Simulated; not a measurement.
# BH₂+ (singlet): one geometry, many settings at angle H2–B1–H3 = 102.0°

Aim: run BH₂+ (singlet) at one geometry under a spread of methods and options, and see what each costs and gives.

Computed with an electronic-structure code, Gaussian basis. Level: the settings change from run to run.

7 further runs of the same task are left out: 1 for a known fault of the program, 4 that didn't finish, 2 set aside as unsound or not needed.

### 1 What is computed

The geometry derives from a PBE0/def2-TZVP stationary point (not a proven minimum). One angle is set to the value named; bond lengths are kept.

3 atoms, charge 1, spin multiplicity 1.

Atoms are counted from 1 here; the program's logs count them from 0.

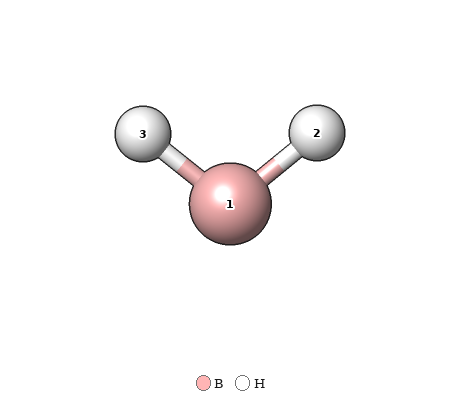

The structure; boron pink, hydrogen white; atoms are numbered from 1 in the order of the file.

### 2 CASSCF(2,2)/def2-SVP

The input, in.yaml:

```yaml
crystal:
  periodic: [false, false, false]
  atoms:
    - {symbol: B, position_ang: [-0.116626, 0.000000, 0.000000]}
    - {symbol: H, position_ang: [0.625457, 0.000000, -0.916396]}
    - {symbol: H, position_ang: [0.625457, 0.000000, 0.916396]}
basis:
  gaussian: {orbitals: def2-SVP}
total_charge: 1
correlation: {active_space: {window: {electrons: 2, orbitals: 2}}}
scf: {lower_state_search: light}
output: {forces: true}
```

On the command line:

```
dft run in.yaml --threads 1 --pin off --events-out ev --progress --plain --max-ram 2393MiB
```

Log:

```text
Functional definition: HF
  name "HF"
  cite "Fock, Z. Phys. 61, 126 (1930) doi:10.1007/BF01340294"
  parent pbe
  exchange = exact_x
  correlation = 0
250 factors; integrals over basis functions are off by at most 7.6e-4 eV
mean field evaluation 1: about -689.7545 eV, gradient 9.7e0 eV
mean field evaluation 2: about -689.7542 eV, gradient 9.7e0 eV
mean field evaluation 4: about -690.1578 eV, gradient 5.5e-1 eV
mean field evaluation 8: about -690.1606 eV, gradient 2.7e-6 eV
mean field -690.16061141 eV, -25.3629346615 hartree, gradient 8.3e-7 eV, S^2 0.000000; 0 other end points of the search recorded, 0 dependent functions left out
reference -690.16061141 eV, -25.3629346615 hartree; 3, 3 occupied and 21, 21 virtual orbitals, 250 factors
state -690.67723492 eV, -25.3819202256 hartree
the calculation of the forces begins
WARN: the results are in doubt because the forces break the atoms' symmetry
Total energy: -690.67723492 eV, -25.3819202256 hartree
Atom 0 at    -0.116626     0.000000     0.000000 Å, force     3.511986    -0.000000    -0.687232 eV/Å
Atom 1 at     0.625457     0.000000    -0.916396 Å, force    -2.034248     0.000000    -2.205594 eV/Å
Atom 2 at     0.625457     0.000000     0.916396 Å, force    -1.477738    -0.000000     2.892826 eV/Å
Dipole moment:    -0.307547     0.000000    -0.003407 e Å
In doubt: the forces break the atoms' symmetry
```

Wall time 1.2 s (1 thread of Intel Xeon at 2.50GHz, shared host).

From the report: 4 determinants; active occupations 1.97, 0.03. The program marks this result as in doubt; its last lines say why.

### 3 CISDTQ/6-31G

The input, in.yaml:

```yaml
crystal:
  periodic: [false, false, false]
  atoms:
    - {symbol: B, position_ang: [-0.116626, 0.000000, 0.000000]}
    - {symbol: H, position_ang: [0.625457, 0.000000, -0.916396]}
    - {symbol: H, position_ang: [0.625457, 0.000000, 0.916396]}
basis:
  gaussian: {orbitals: 6-31G}
total_charge: 1
correlation: {active_space: {ras: {orbitals: [2, 0, 10], electrons: 4, max_holes: 4, max_particles: 4}, fixed_orbitals: true}}
```

The command is unchanged.

Log:

```text
Functional definition: HF
  name "HF"
  cite "Fock, Z. Phys. 61, 126 (1930) doi:10.1007/BF01340294"
  parent pbe
  exchange = exact_x
  correlation = 0
190 factors; integrals over basis functions are off by at most 2.6e-4 eV
mean field evaluation 1: about -690.1170 eV, gradient 9.0e0 eV
mean field evaluation 2: about -690.1105 eV, gradient 8.9e0 eV
mean field evaluation 4: about -690.4866 eV, gradient 5.8e-1 eV
mean field evaluation 8: about -690.4895 eV, gradient 4.0e-7 eV
mean field -690.48953766 eV, -25.3750224783 hartree, gradient 6.5e-6 eV, S^2 0.000000; 0 other end points of the search recorded, 0 dependent functions left out
reference -690.48953766 eV, -25.3750224783 hartree; 3, 3 occupied and 10, 10 virtual orbitals, 190 factors
state -691.99737288 eV, -25.4304344007 hartree
Total energy: -691.99737288 eV, -25.4304344007 hartree
```

It took 1.1 s on 1 thread of Intel Xeon at 2.50GHz, shared host.

From the report: 1,268 determinants.

### 4 HF/def2-mTZVP

The input, in.yaml:

```yaml
crystal:
  periodic: [false, false, false]
  atoms:
    - {symbol: B, position_ang: [-0.116626, 0.000000, 0.000000]}
    - {symbol: H, position_ang: [0.625457, 0.000000, -0.916396]}
    - {symbol: H, position_ang: [0.625457, 0.000000, 0.916396]}
basis:
  gaussian: {orbitals: def2-mTZVP, point_charges: [{charge: -0.50, position_ang: [4.982, -0.570, -0.563]}]}
total_charge: 1
magnetization: {spin_polarized: true, initial_magnetization: 0}
hamiltonian: {xc: hf}
output: {orbitals: {seedname: orbitals}}
```

Same command.

Log:

```text
Functional definition: HF
  name "HF"
  cite "Fock, Z. Phys. 61, 126 (1930) doi:10.1007/BF01340294"
  parent pbe
  exchange = exact_x
  correlation = 0
247 factors; integrals over basis functions are off by at most 9.3e-4 eV
mean field evaluation 1: about -691.8495 eV, gradient 7.0e0 eV
mean field evaluation 2: about -691.8458 eV, gradient 7.0e0 eV
mean field evaluation 4: about -692.2356 eV, gradient 4.1e-1 eV
mean field evaluation 8: about -692.2383 eV, gradient 1.6e-5 eV
mean field evaluation 16: about -692.2331 eV, gradient 2.3e-1 eV
mean field -692.23834923 eV, -25.4392901183 hartree, gradient 3.2e-5 eV, S^2 0.000000; 0 other end points of the search recorded, 0 dependent functions left out
reference -692.23834923 eV, -25.4392901183 hartree; 3, 3 occupied and 22, 22 virtual orbitals, 247 factors
Total energy: -692.23834923 eV, -25.4392901183 hartree
```

Run time: 0.6 s. Hardware: 1 thread of Intel Xeon at 2.50GHz, shared host.

From the report: ⟨S²⟩ of the determinant 0.000 (pure singlet: 0.00).

### 5 CISDT/6-31++G**

The input, in.yaml:

```yaml
crystal:
  periodic: [false, false, false]
  atoms:
    - {symbol: B, position_ang: [-0.116626, 0.000000, 0.000000]}
    - {symbol: H, position_ang: [0.625457, 0.000000, -0.916396]}
    - {symbol: H, position_ang: [0.625457, 0.000000, 0.916396]}
basis:
  gaussian: {orbitals: "6-31++G**"}
total_charge: 1
correlation: {active_space: {ras: {orbitals: [2, 0, 28], electrons: 4, max_holes: 3, max_particles: 3}, fixed_orbitals: true}}
scf: {lower_state_search: off}
```

Launched as before.

Log:

```text
Functional definition: HF
  name "HF"
  cite "Fock, Z. Phys. 61, 126 (1930) doi:10.1007/BF01340294"
  parent pbe
  exchange = exact_x
  correlation = 0
these checks for a lower state are left out or cut short: stability, starts, cluster_reference, orbital_swaps, neighbouring_geometries, increment
281 factors; integrals over basis functions are off by at most 7.7e-4 eV
mean field evaluation 1: about -690.4165 eV, gradient 1.0e1 eV
mean field evaluation 2: about -690.4146 eV, gradient 1.0e1 eV
mean field evaluation 4: about -690.8113 eV, gradient 5.9e-1 eV
mean field evaluation 8: about -690.8143 eV, gradient 1.7e-6 eV
mean field -690.81431931 eV, -25.3869579841 hartree, gradient 7.5e-7 eV, S^2 0.000000; 0 other end points of the search recorded, 0 dependent functions left out
reference -690.81431931 eV, -25.3869579841 hartree; 3, 3 occupied and 28, 28 virtual orbitals, 281 factors
state -692.98420724 eV, -25.4666998944 hartree
Total energy: -692.98420724 eV, -25.4666998944 hartree
Checks for a lower state left out: stability, starts, cluster_reference, orbital_swaps, neighbouring_geometries, increment
```

It took 1.9 s on 1 thread of Intel Xeon at 2.50GHz, shared host.

From the report: 13,011 determinants.

### 6 CCSD(T) on UHF/pcseg-2

The input, in.yaml:

```yaml
crystal:
  periodic: [false, false, false]
  atoms:
    - {symbol: B, position_ang: [-0.116626, 0.000000, 0.000000]}
    - {symbol: H, position_ang: [0.625457, 0.000000, -0.916396]}
    - {symbol: H, position_ang: [0.625457, 0.000000, 0.916396]}
basis:
  gaussian: {orbitals: pcseg-2}
total_charge: 1
magnetization: {spin_polarized: true, initial_magnetization: 0}
correlation: {method: ccsd_t, electrons: valence}
scf: {lower_state_search: light}
```

Launched as before.

Log:

```text
Functional definition: HF
  name "HF"
  cite "Fock, Z. Phys. 61, 126 (1930) doi:10.1007/BF01340294"
  parent pbe
  exchange = exact_x
  correlation = 0
331 factors; integrals over basis functions are off by at most 1.2e-3 eV
mean field evaluation 1: about -690.5299 eV, gradient 7.7e0 eV
mean field evaluation 2: about -690.5267 eV, gradient 7.7e0 eV
mean field evaluation 4: about -690.9448 eV, gradient 4.4e-1 eV
mean field evaluation 8: about -690.9481 eV, gradient 2.9e-4 eV
mean field evaluation 16: about -689.6310 eV, gradient 5.9e0 eV
mean field evaluation 32: about -688.4086 eV, gradient 7.4e-4 eV
mean field -690.94814354 eV, -25.3918759337 hartree, gradient 2.0e-6 eV, S^2 0.000000; 3 other end points of the search recorded, 0 dependent functions left out
determinant -690.94814354 eV, -25.3918759337 hartree, with singles and doubles -693.51402797 eV, -25.4861704471 hartree
determinant -688.40863054 eV, -25.2985505523 hartree, with singles and doubles -690.38818803 eV, -25.3712979481 hartree
1 core orbitals not correlated: weight in the atoms' cores, before any rotation towards them, 1.000 or more for the frozen orbitals, at most 0.000 for the correlated occupied ones
reference -690.94814354 eV, -25.3918759337 hartree; 2, 2 occupied and 55, 55 virtual orbitals, 331 factors
second order -1.96965836 eV of doubles, -0.00000000 eV of singles
cycle   1  -2.46255715 eV  change   -1.7e-1 eV  update   1.4e-2
cycle   2  -2.46554056 eV  change   -3.0e-3 eV  update   2.7e-3
cycle   3  -2.46634475 eV  change   -8.0e-4 eV  update   8.5e-4
cycle   4  -2.46681825 eV  change   -4.7e-4 eV  update   2.9e-4
cycle   5  -2.46692551 eV  change   -1.1e-4 eV  update   1.2e-4
cycle   6  -2.46691647 eV  change    9.0e-6 eV  update   3.5e-5
cycle   7  -2.46691535 eV  change    1.1e-6 eV  update   8.3e-6
cycle   8  -2.46691470 eV  change    6.5e-7 eV  update   2.3e-6
perturbative correction -0.02954872 eV, -0.0010858954 hartree
Total energy: -693.44460696 eV, -25.4836192722 hartree
```

Run time: 4.8 s. Hardware: 1 thread of Intel Xeon at 2.50GHz, shared host.

From the report: ⟨S²⟩ of the determinant 0.000 (pure singlet: 0.00); correlation -2.4965 eV; T1 0.011; largest double amplitude 0.05.

### 7 CASCI(2,8)/6-31++G**

The input, in.yaml:

```yaml
crystal:
  periodic: [false, false, false]
  atoms:
    - {symbol: B, position_ang: [-0.116626, 0.000000, 0.000000]}
    - {symbol: H, position_ang: [0.625457, 0.000000, -0.916396]}
    - {symbol: H, position_ang: [0.625457, 0.000000, 0.916396]}
basis:
  gaussian: {orbitals: "6-31++G**"}
total_charge: 1
correlation: {active_space: {window: {electrons: 2, orbitals: 8}, fixed_orbitals: true}}
```

Launched as before.

Log:

```text
Functional definition: HF
  name "HF"
  cite "Fock, Z. Phys. 61, 126 (1930) doi:10.1007/BF01340294"
  parent pbe
  exchange = exact_x
  correlation = 0
281 factors; integrals over basis functions are off by at most 7.7e-4 eV
mean field evaluation 1: about -690.4165 eV, gradient 1.0e1 eV
mean field evaluation 2: about -690.4146 eV, gradient 1.0e1 eV
mean field evaluation 4: about -690.8113 eV, gradient 5.9e-1 eV
mean field evaluation 8: about -690.8143 eV, gradient 1.7e-6 eV
mean field -690.81431931 eV, -25.3869579841 hartree, gradient 7.5e-7 eV, S^2 0.000000; 0 other end points of the search recorded, 0 dependent functions left out
reference -690.81431931 eV, -25.3869579841 hartree; 3, 3 occupied and 28, 28 virtual orbitals, 281 factors
state -690.87022079 eV, -25.3890123252 hartree
Total energy: -690.87022079 eV, -25.3890123252 hartree
```

Wall time 0.69 s (1 thread of Intel Xeon at 2.50GHz, shared host).

From the report: 22 determinants; active occupations 1.99, 0.01, 0.00, 0.00, 0.00, 0.00, 0.00, 0.00.

### 8 CISDT/6-31G*

Changes to in.yaml since step 7:

```diff
@@ -7,4 +7,6 @@
 basis:
-  gaussian: {orbitals: "6-31++G**"}
+  gaussian: {orbitals: "6-31G*"}
 total_charge: 1
-correlation: {active_space: {window: {electrons: 2, orbitals: 8}, fixed_orbitals: true}}
+correlation: {active_space: {ras: {orbitals: [2, 0, 16], electrons: 4, max_holes: 3, max_particles: 3}, fixed_orbitals: true}}
+accuracy: high
+scf: {lower_state_search: light}
```

Same command.

Log:

```text
Functional definition: HF
  name "HF"
  cite "Fock, Z. Phys. 61, 126 (1930) doi:10.1007/BF01340294"
  parent pbe
  exchange = exact_x
  correlation = 0
347 factors; integrals over basis functions are off by at most 2.6e-9 eV
mean field evaluation 1: about -690.3470 eV, gradient 9.6e0 eV
mean field evaluation 2: about -690.3450 eV, gradient 9.6e0 eV
mean field evaluation 4: about -690.7428 eV, gradient 5.8e-1 eV
mean field evaluation 8: about -690.7457 eV, gradient 2.2e-4 eV
mean field -690.74566381 eV, -25.3844349407 hartree, gradient 2.4e-8 eV, S^2 0.000000; 0 other end points of the search recorded, 0 dependent functions left out
reference -690.74566381 eV, -25.3844349407 hartree; 3, 3 occupied and 16, 16 virtual orbitals, 347 factors
state -692.63718801 eV, -25.4539471731 hartree
Total energy: -692.63718801 eV, -25.4539471731 hartree
```

Wall time 1.7 s (1 thread of Intel Xeon at 2.50GHz, shared host).

From the report: 2,527 determinants.

### 9 MP2 on UHF/6-31++G**

The input, in.yaml:

```yaml
crystal:
  periodic: [false, false, false]
  atoms:
    - {symbol: B, position_ang: [-0.116626, 0.000000, 0.000000]}
    - {symbol: H, position_ang: [0.625457, 0.000000, -0.916396]}
    - {symbol: H, position_ang: [0.625457, 0.000000, 0.916396]}
basis:
  gaussian: {orbitals: "6-31++G**"}
total_charge: 1
magnetization: {spin_polarized: true, initial_magnetization: 0}
correlation: {method: mp2, electrons: outside_noble_gas}
```

The command is unchanged.

Log:

```text
Functional definition: HF
  name "HF"
  cite "Fock, Z. Phys. 61, 126 (1930) doi:10.1007/BF01340294"
  parent pbe
  exchange = exact_x
  correlation = 0
281 factors; integrals over basis functions are off by at most 7.7e-4 eV
mean field evaluation 1: about -690.4165 eV, gradient 7.1e0 eV
mean field evaluation 2: about -690.4146 eV, gradient 7.1e0 eV
mean field evaluation 4: about -690.8113 eV, gradient 4.1e-1 eV
mean field evaluation 8: about -690.8143 eV, gradient 3.6e-7 eV
mean field evaluation 16: about -689.4689 eV, gradient 5.8e0 eV
mean field -690.81431931 eV, -25.3869579841 hartree, gradient 2.6e-6 eV, S^2 0.000000; 2 other end points of the search recorded, 0 dependent functions left out
1 core orbitals not correlated: weight in the atoms' cores, before any rotation towards them, 1.000 or more for the frozen orbitals, at most 0.000 for the correlated occupied ones
reference -690.81431931 eV, -25.3869579841 hartree; 2, 2 occupied and 28, 28 virtual orbitals, 281 factors
second order -1.68258496 eV of doubles, -0.00000000 eV of singles
Total energy: -692.49690428 eV, -25.4487918409 hartree
```

Wall time 0.86 s (1 thread of Intel Xeon at 2.50GHz, shared host).

From the report: ⟨S²⟩ of the determinant 0.000 (pure singlet: 0.00).

### 10 CCSD on UHF/aug-cc-pVDZ

Changes to in.yaml since step 9:

```diff
@@ -7,5 +7,6 @@
 basis:
-  gaussian: {orbitals: "6-31++G**"}
+  gaussian: {orbitals: aug-cc-pVDZ}
 total_charge: 1
 magnetization: {spin_polarized: true, initial_magnetization: 0}
-correlation: {method: mp2, electrons: outside_noble_gas}
+hamiltonian: {pseudopotentials: {relativity: none}}
+correlation: {method: ccsd, electrons: all}
```

The command is unchanged.

Log:

```text
Functional definition: HF
  name "HF"
  cite "Fock, Z. Phys. 61, 126 (1930) doi:10.1007/BF01340294"
  parent pbe
  exchange = exact_x
  correlation = 0
396 factors; integrals over basis functions are off by at most 7.2e-4 eV
mean field evaluation 1: about -690.3988 eV, gradient 6.9e0 eV
mean field evaluation 2: about -690.3965 eV, gradient 6.9e0 eV
mean field evaluation 4: about -690.7912 eV, gradient 4.0e-1 eV
mean field evaluation 8: about -690.7941 eV, gradient 2.5e-6 eV
mean field evaluation 16: about -690.5295 eV, gradient 1.7e0 eV
mean field evaluation 32: about -688.2594 eV, gradient 3.1e-4 eV
mean field -690.79414392 eV, -25.3862165519 hartree, gradient 5.0e-6 eV, S^2 0.000000; 3 other end points of the search recorded, 0 dependent functions left out
determinant -690.79414392 eV, -25.3862165519 hartree, with singles and doubles -693.06516111 eV, -25.4696748945 hartree
determinant -688.25937430 eV, -25.2930654864 hartree, with singles and doubles -690.05112498 eV, -25.3589111097 hartree
reference -690.79414392 eV, -25.3862165519 hartree; 3, 3 occupied and 38, 38 virtual orbitals, 396 factors
second order -1.69081779 eV of doubles, -0.00000000 eV of singles
cycle   1  -2.22345539 eV  change   -1.2e-1 eV  update   1.5e-2
cycle   2  -2.22437449 eV  change   -9.2e-4 eV  update   3.1e-3
cycle   3  -2.22621258 eV  change   -1.8e-3 eV  update   8.9e-4
cycle   4  -2.22681053 eV  change   -6.0e-4 eV  update   2.9e-4
cycle   5  -2.22688747 eV  change   -7.7e-5 eV  update   1.2e-4
cycle   6  -2.22687047 eV  change    1.7e-5 eV  update   3.5e-5
cycle   7  -2.22686649 eV  change    4.0e-6 eV  update   1.1e-5
cycle   8  -2.22686641 eV  change    7.7e-8 eV  update   3.2e-6
Total energy: -693.02101033 eV, -25.4680523832 hartree
```

Run time: 3.4 s. Hardware: 1 thread of Intel Xeon at 2.50GHz, shared host.

From the report: ⟨S²⟩ of the determinant 0.000 (pure singlet: 0.00); correlation -2.2269 eV; T1 0.010; largest double amplitude 0.06.

### 11 The runs in one table

 † marks a result that the program doubts.

```tsv
level	correlated	functions	energy (eV)	time
CASSCF(2,2)/def2-SVP †		24	-690.6772	1.2 s
CISDTQ/6-31G	outside noble gas	13	-691.9974	1.1 s
HF/def2-mTZVP (beside a point charge)		25	-692.2383	0.6 s
CISDT/6-31++G**	valence	31	-692.9842	1.9 s
CCSD(T) on UHF/pcseg-2	valence	58	-693.4446	4.8 s
CASCI(2,8)/6-31++G**		31	-690.8702	0.69 s
CISDT/6-31G*	outside noble gas	19	-692.6372	1.7 s
MP2 on UHF/6-31++G**	outside noble gas	31	-692.4969	0.86 s
CCSD on UHF/aug-cc-pVDZ	all	41	-693.0210	3.4 s
```

### 12 Outcome

| quantity | value |
| --- | --- |
| runs | 9 |
| quickest | HF/def2-mTZVP (beside a point charge), 0.6 s |
| slowest | CCSD(T) on UHF/pcseg-2, 4.8 s |

In words: Total energies in different bases, with other cores or another treatment of relativity can't be set against each other. CCSD(T) on UHF/pcseg-2 took 8 times as long as HF/def2-mTZVP (beside a point charge); the jobs differ in more than the method.
